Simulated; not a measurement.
AlGaN2: single-point calculation (part 1 of 2)

- system: AlGaN2 (slab, 20 atoms in the cell)
- method: DFT, revPBE, plane waves, PAW, no spin polarisation

The structure derives from a Materials Project entry. Figures and captions count atoms from 1; the log counts them from 0 in places.

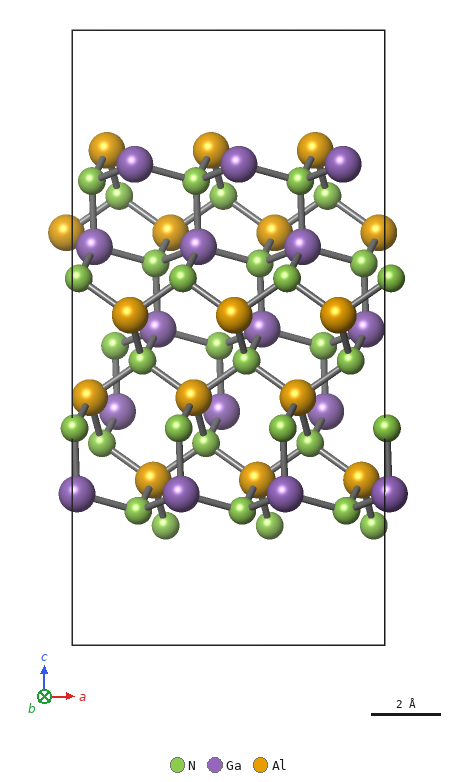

Figure 1. The structure as given in the input (ball-and-stick view of the 3 × 1 repeat of the cell, with the vacuum cut short, along the b axis). An atom can appear more than once, as a periodic image.

**Results in brief**

- outcome: converged
- electrons treated: 130
- free energy: −25491.6484 eV
- Fermi energy: 1.213 eV
- gap on the k-point mesh: none (metallic)
- largest force (length of the vector): 2.671 eV/Å
- hardware: 2 threads of Intel Xeon @ 2.90GHz (Ice Lake), 16 GiB of memory available, shared host
- wall time: 2.4 min (CPU time 4.7 min)
- peak memory: 2.5 GiB

Settings chosen away from the usual ones: basis.ecutwfc set to 800 eV (from 420); hamiltonian.xc set to revpbe (from pbesol). Notes on the run: the k-point mesh lowers the symmetry that the run can use.

**Input file**
```yaml
crystal:
  lattice:
    - [3.1466768016, 0.0, 0.0]
    - [-1.5733384008, 5.779199531, 0.0]
    - [0.0, 0.0, 25.9429393316]
  atoms:
    - { symbol: "N", position: [0.895535644, 0.7910712881, 0.2890960004] }
    - { symbol: "N", position: [0.632663303, 0.265326606, 0.3058820792] }
    - { symbol: Ga, position: [0.0450948382, 0.0901896765, 0.3247258195] }
    - { symbol: Al, position: [0.7774701018, 0.5549402036, 0.3403797245] }
    - { symbol: "N", position: [0.2843624287, 0.5687248574, 0.3817270692] }
    - { symbol: "N", position: [0.0214900877, 0.0429801753, 0.3985131479] }
    - { symbol: Ga, position: [0.4339216229, 0.8678432459, 0.4173568883] }
    - { symbol: Al, position: [0.1662968865, 0.3325937729, 0.4330107933] }
    - { symbol: "N", position: [0.6731892134, 0.3463784268, 0.4743581379] }
    - { symbol: "N", position: [0.4103168724, 0.8206337447, 0.4911442167] }
    - { symbol: Ga, position: [0.8227484076, 0.6454968152, 0.509987957] }
    - { symbol: Al, position: [0.5551236711, 0.1102473423, 0.5256418621] }
    - { symbol: "N", position: [0.0620159981, 0.1240319962, 0.5669892067] }
    - { symbol: "N", position: [0.799143657, 0.5982873141, 0.5837752854] }
    - { symbol: Ga, position: [0.2115751923, 0.4231503846, 0.6026190258] }
    - { symbol: Al, position: [0.9439504558, 0.8879009117, 0.6182729308] }
    - { symbol: "N", position: [0.4508427828, 0.9016855656, 0.6596202755] }
    - { symbol: "N", position: [0.1879704417, 0.3759408835, 0.6764063542] }
    - { symbol: Ga, position: [0.600401977, 0.200803954, 0.6952500946] }
    - { symbol: Al, position: [0.3327772405, 0.665554481, 0.7109039996] }
basis:
  ecutwfc: "800 eV"
kpoints:
  mp_grid: { grid: [9, 5, 1] }
hamiltonian:
  xc: revpbe
scf:
  occupations: { method: gaussian, width: 0.05 }
output:
  forces: true
  eigenvalues: true
  stress: true
efield:
  axis: 3
  dipole_correction: true
  ramp_width: 0.04
```

Launched with:
```bash
dft run input.yaml --threads 2 --pin off --max-ram 5120MiB --backend cpu --events-out ev --progress --plain --runs-dir out
```

**Output**
```
Warning: crystal.symmetry: narrowed to the stabiliser of the k-point mesh — unitary ops 2 → 1; excluded 1 operation that carries a point of the 9×5×1 mesh (shift [0, 0, 0]) off the mesh (the run samples exactly the mesh kpoints.mp_grid names, as under crystal.symmetry.detect: false, and its converged state has the mesh's symmetry, not the crystal's; ε∞, the Born charges and the force constants of a linear response (`dielectric:` by the response, `phonons.method: dfpt`) are averaged over those of the crystal's operations that the state keeps within a tolerance, where `mesh_tensors`, `unaveraged_element` or `gamma_mean_max_change_ev_ang2` stands beside them; a row that `dielectric.field_direction` solves alone is averaged likewise, with nothing beside; a Γ-centred mesh of equal divisions is mapped onto itself by every operation and keeps the whole group, as does a half-shifted one under kpoints.further_shifts: images)
Engine: dft, x86_64-unknown-linux-gnu
Pseudopotentials: kind: paw
Pseudopotential: N, paw, valence charge 5, recommended cutoff 420 eV (normal), N.paw
Pseudopotential: Ga, paw, valence charge 13, recommended cutoff 420 eV (normal), Ga.paw
Pseudopotential: Al, paw, valence charge 3, recommended cutoff 420 eV (normal), Al.paw
Functional definition: revPBE
  parameter kappa = 1.245
  parameter beta = 0.06672455060314922
  exchange = pbe_x(kappa = kappa, mu = beta*pi^2/3)
  correlation = pbe_c(beta = beta)
Crystal: 20 atoms, lattice volume = 471.779 Å³
Basis set: ecut = 800 eV, 24275 PW (Γ), exchange–correlation on 60×120×480 points (8 copies of the dense FFT grid, shifted against one another)
Bands: 85, of which v1, the nominal top of the filled ones, is band 65 counted from 1 (64 counted from 0)
Symmetry: 1 space group operations
k-points: 23 of 45 (time reversal used)
Non-local potential: N, projectors of the file, l = 0: 2, l = 1: 2, l = 2: 1
Non-local potential: Ga, projectors of the file, l = 0: 2, l = 1: 2, l = 2: 3, l = 3: 1
Non-local potential: Al, projectors of the file, l = 0: 2, l = 1: 2, l = 2: 1
PAW form: soft (Blöchl's): semilocal exchange-correlation on the pseudo side does not see the compensation charge
PAW frozen core: N, regenerated for the run's functional, and the local potential with it (the file was generated under x = pbe(κ = 0.804, μ = 0.2195149727645171), c = pbe(β = 0.06672455060314922))
PAW frozen core: Ga, regenerated for the run's functional, and the local potential with it (the file was generated under x = pbe(κ = 0.804, μ = 0.2195149727645171), c = pbe(β = 0.06672455060314922))
PAW frozen core: Al, regenerated for the run's functional, and the local potential with it (the file was generated under x = pbe(κ = 0.804, μ = 0.2195149727645171), c = pbe(β = 0.06672455060314922))
PAW one-centre angular grid: N, 110 points (default); XC on 64 Gauss nodes
PAW one-centre angular grid: Ga, 590 points (default); XC on 64 Gauss nodes
PAW one-centre angular grid: Al, 110 points (default); XC on 64 Gauss nodes
Initial density: superposition of atomic densities (neutral atoms: chi_scale 0, normalization atom), corrected by the library's trained network
Initial wavefunctions: pseudopotential atomic-orbital guess
Functional: x = revpbe(κ = 1.245, μ = 0.2195149727645171), c = pbe(β = 0.06672455060314922)
SCF iter   1: F=—  HF=-25491.886292 eV  |F-HF|=—  |Δ(HF+E_count)|=         —  Δρ=1.06e-2  dr2=1.00e1  ethr=1.77e-3  p=0.323 e·Å  D=1.24e-1 V/Å  ΔV_dip=-3.22 eV  dr2_dipole=7.79e0  V_vac-E_F(+/−)=4.63/7.84 eV  ⟨swp⟩=7.3  Hψ=9843  notcnv=0  defer=168
efield: sawtooth ramp at fractional position 0.9800 (placed from the atoms, in the widest stretch of the axis that holds none; the zero of the levels goes with the place), width 0.0400; the density the first Hamiltonian is built on has a dipole p = 0.323 e·Å; the dipole correction subtracts the counter field D = 1.24e-1 V/Å, which shifts the + side's vacuum level by -3.22 eV against the − side's; the planar-averaged density in the ramp window peaks in size at 2.2e-5 e/Å³
preconditioner: auto → LDOS  [metal: Δε(μ)=0.018 eV  Ē_g=14.591 eV  σ=0.050 eV  W_gap=0.20  n_scr=82 (ndim 8)  ℏωp=19.5 eV  f_vac=0.471  D(μ)=10.43/eV (n_scr^D=42)  β→1.0]
SCF iter   2: F=—  HF=-25548.242956 eV  |F-HF|=—  |Δ(HF+E_count)|=    5.64e1  Δρ=1.42e-1  dr2=3.90e3  ethr=1.77e-3  p=1.415 e·Å  D=5.43e-1 V/Å  ΔV_dip=-14.08 eV  dr2_dipole=3.99e3  V_vac-E_F(+/−)=-3.42/10.67 eV  ⟨swp⟩=9.5  Hψ=5919  notcnv=0  defer=331  recentre
SCF iter   3: F=—  HF=-25491.749424 eV  |F-HF|=—  |Δ(HF+E_count)|=    5.65e1  Δρ=9.35e-3  dr2=8.87e0  ethr=1.77e-3  p=0.343 e·Å  D=1.32e-1 V/Å  ΔV_dip=-3.42 eV  dr2_dipole=6.87e0  V_vac-E_F(+/−)=4.45/7.86 eV  ⟨swp⟩=4.8  Hψ=4581  notcnv=0  defer=284
SCF iter   4: F=—  HF=-25491.733604 eV  |F-HF|=—  |Δ(HF+E_count)|=   1.58e-2  Δρ=1.19e-2  dr2=4.75e0  ethr=1.77e-3  p=0.321 e·Å  D=1.23e-1 V/Å  ΔV_dip=-3.20 eV  dr2_dipole=3.10e0  V_vac-E_F(+/−)=4.80/8.00 eV  ⟨swp⟩=2.4  Hψ=2428  notcnv=0  defer=298
SCF iter   5: F=—  HF=-25491.718483 eV  |F-HF|=—  |Δ(HF+E_count)|=   1.51e-2  Δρ=1.02e-2  dr2=4.58e0  ethr=1.77e-3  p=0.349 e·Å  D=1.34e-1 V/Å  ΔV_dip=-3.47 eV  dr2_dipole=3.26e0  V_vac-E_F(+/−)=4.55/8.03 eV  ⟨swp⟩=1.8  Hψ=2167  notcnv=0  defer=293
SCF iter   6: F=—  HF=-25491.661886 eV  |F-HF|=—  |Δ(HF+E_count)|=   5.66e-2  Δρ=3.99e-3  dr2=1.35e-1  ethr=1.77e-3  p=0.339 e·Å  D=1.30e-1 V/Å  ΔV_dip=-3.38 eV  dr2_dipole=4.91e-3  V_vac-E_F(+/−)=4.64/8.02 eV  ⟨swp⟩=1.7  Hψ=1700  notcnv=0  defer=293
SCF iter   7: F=—  HF=-25491.653525 eV  |F-HF|=—  |Δ(HF+E_count)|=   8.36e-3  Δρ=3.63e-3  dr2=4.52e-1  ethr=1.04e-4  p=0.346 e·Å  D=1.33e-1 V/Å  ΔV_dip=-3.45 eV  dr2_dipole=3.16e-1  V_vac-E_F(+/−)=4.63/8.08 eV  ⟨swp⟩=2.2  Hψ=3187  notcnv=0  defer=298
SCF iter   8: F=—  HF=-25491.704377 eV  |F-HF|=—  |Δ(HF+E_count)|=   5.09e-2  Δρ=7.82e-3  dr2=6.35e0  ethr=1.04e-4  p=0.317 e·Å  D=1.22e-1 V/Å  ΔV_dip=-3.16 eV  dr2_dipole=5.09e0  V_vac-E_F(+/−)=4.87/8.03 eV  ⟨swp⟩=2.5  Hψ=2125  notcnv=0  defer=297  recentre
SCF iter   9: F=—  HF=-25491.654353 eV  |F-HF|=—  |Δ(HF+E_count)|=   5.00e-2  Δρ=3.45e-3  dr2=5.75e-1  ethr=1.04e-4  p=0.321 e·Å  D=1.23e-1 V/Å  ΔV_dip=-3.19 eV  dr2_dipole=3.79e-1  V_vac-E_F(+/−)=4.88/8.08 eV  ⟨swp⟩=2.3  Hψ=2104  notcnv=0  defer=301
SCF iter  10: F=—  HF=-25491.661344 eV  |F-HF|=—  |Δ(HF+E_count)|=   6.99e-3  Δρ=4.98e-3  dr2=2.63e0  ethr=1.04e-4  p=0.328 e·Å  D=1.26e-1 V/Å  ΔV_dip=-3.26 eV  dr2_dipole=2.14e0  V_vac-E_F(+/−)=4.78/8.04 eV  ⟨swp⟩=1.8  Hψ=1991  notcnv=0  defer=297  recentre
SCF iter  11: F=—  HF=-25491.657261 eV  |F-HF|=—  |Δ(HF+E_count)|=   4.08e-3  Δρ=3.53e-3  dr2=7.71e-1  ethr=1.04e-4  p=0.355 e·Å  D=1.36e-1 V/Å  ΔV_dip=-3.54 eV  dr2_dipole=5.70e-1  V_vac-E_F(+/−)=4.53/8.07 eV  ⟨swp⟩=2.1  Hψ=1980  notcnv=0  defer=297
SCF iter  12: F=—  HF=-25491.650352 eV  |F-HF|=—  |Δ(HF+E_count)|=   6.91e-3  Δρ=1.97e-3  dr2=2.64e-1  ethr=1.04e-4  p=0.360 e·Å  D=1.38e-1 V/Å  ΔV_dip=-3.58 eV  dr2_dipole=1.98e-1  V_vac-E_F(+/−)=4.48/8.06 eV  ⟨swp⟩=2.2  Hψ=1964  notcnv=0  defer=285
SCF iter  13: F=—  HF=-25491.648415 eV  |F-HF|=—  |Δ(HF+E_count)|=   1.94e-3  Δρ=1.87e-4  dr2=6.69e-4  ethr=1.04e-4  p=0.359 e·Å  D=1.38e-1 V/Å  ΔV_dip=-3.57 eV  dr2_dipole=3.60e-4  V_vac-E_F(+/−)=4.48/8.05 eV  ⟨swp⟩=1.2  Hψ=1725  notcnv=0  defer=284
SCF iter  14: F=—  HF=-25491.648407 eV  |F-HF|=—  |Δ(HF+E_count)|=   8.22e-6  Δρ=3.23e-4  dr2=5.89e-3  ethr=5.14e-7  p=0.358 e·Å  D=1.37e-1 V/Å  ΔV_dip=-3.57 eV  dr2_dipole=4.33e-3  V_vac-E_F(+/−)=4.48/8.05 eV  ⟨swp⟩=2.2  Hψ=3142  notcnv=0  defer=284
SCF iter  15: F=—  HF=-25491.648407 eV  |F-HF|=—  |Δ(HF+E_count)|=   7.39e-7  Δρ=3.22e-4  dr2=8.48e-3  ethr=5.14e-7  p=0.359 e·Å  D=1.38e-1 V/Å  ΔV_dip=-3.57 eV  dr2_dipole=6.43e-3  V_vac-E_F(+/−)=4.48/8.05 eV  ⟨swp⟩=2.0  Hψ=2355  notcnv=0  defer=284
SCF iter  16: F=—  HF=-25491.648358 eV  |F-HF|=—  |Δ(HF+E_count)|=   4.94e-5  Δρ=9.86e-5  dr2=5.09e-5  ethr=5.14e-7  p=0.359 e·Å  D=1.38e-1 V/Å  ΔV_dip=-3.57 eV  dr2_dipole=4.70e-7  V_vac-E_F(+/−)=4.48/8.05 eV  ⟨swp⟩=1.0  Hψ=1667  notcnv=0  defer=284
SCF iter  17: F=—  HF=-25491.648436 eV  |F-HF|=—  |Δ(HF+E_count)|=   7.82e-5  Δρ=7.88e-5  dr2=3.64e-4  ethr=3.92e-8  p=0.358 e·Å  D=1.37e-1 V/Å  ΔV_dip=-3.57 eV  dr2_dipole=2.71e-4  V_vac-E_F(+/−)=4.48/8.05 eV  ⟨swp⟩=2.0  Hψ=3154  notcnv=0  defer=284
SCF iter  18: F=—  HF=-25491.648435 eV  |F-HF|=—  |Δ(HF+E_count)|=   7.22e-7  Δρ=3.93e-5  dr2=4.34e-5  ethr=3.92e-8  p=0.358 e·Å  D=1.37e-1 V/Å  ΔV_dip=-3.57 eV  dr2_dipole=2.55e-5  V_vac-E_F(+/−)=4.48/8.05 eV  ⟨swp⟩=1.0  Hψ=1666  notcnv=0  defer=284
SCF iter  19: F=—  HF=-25491.648437 eV  |F-HF|=—  |Δ(HF+E_count)|=   1.57e-6  Δρ=5.07e-5  dr2=1.73e-4  ethr=3.34e-8  p=0.358 e·Å  D=1.37e-1 V/Å  ΔV_dip=-3.57 eV  dr2_dipole=1.27e-4  V_vac-E_F(+/−)=4.48/8.04 eV  ⟨swp⟩=1.0  Hψ=1666  notcnv=0  defer=284  recentre
SCF iter  20: F=—  HF=-25491.648436 eV  |F-HF|=—  |Δ(HF+E_count)|=   5.98e-7  Δρ=1.42e-5  dr2=3.46e-6  ethr=3.34e-8  p=0.359 e·Å  D=1.38e-1 V/Å  ΔV_dip=-3.57 eV  dr2_dipole=1.96e-6  V_vac-E_F(+/−)=4.48/8.05 eV  ⟨swp⟩=1.0  Hψ=1666  notcnv=0  defer=284
SCF iter  21: F=—  HF=-25491.648436 eV  |F-HF|=—  |Δ(HF+E_count)|=   7.28e-8  Δρ=6.07e-6  dr2=6.00e-7  ethr=2.66e-9  p=0.359 e·Å  D=1.38e-1 V/Å  ΔV_dip=-3.57 eV  dr2_dipole=3.32e-7  V_vac-E_F(+/−)=4.48/8.05 eV  ⟨swp⟩=2.0  Hψ=2974  notcnv=0  defer=284
SCF iter  22: F=-25491.648437 eV  HF=-25491.648437 eV  |F-HF|=3.42e-8  |Δ(HF+E_count)|=   1.08e-7  Δρ=2.40e-6  dr2=5.19e-8  ethr=7.69e-11  p=0.358 e·Å  D=1.38e-1 V/Å  ΔV_dip=-3.57 eV  dr2_dipole=1.61e-9  V_vac-E_F(+/−)=4.48/8.05 eV  ⟨swp⟩=21.4  Hψ=13970  notcnv=0
SCF 1 converged in 22 iterations: F = -25491.648437 eV  dr2 = 5.19e-8
  greatest PAW one-centre occupation: 0.995 electrons in one spin orbital (limit 2), on the Ga atom at site 18 (counted from 0), in its partial waves of l = 2
```
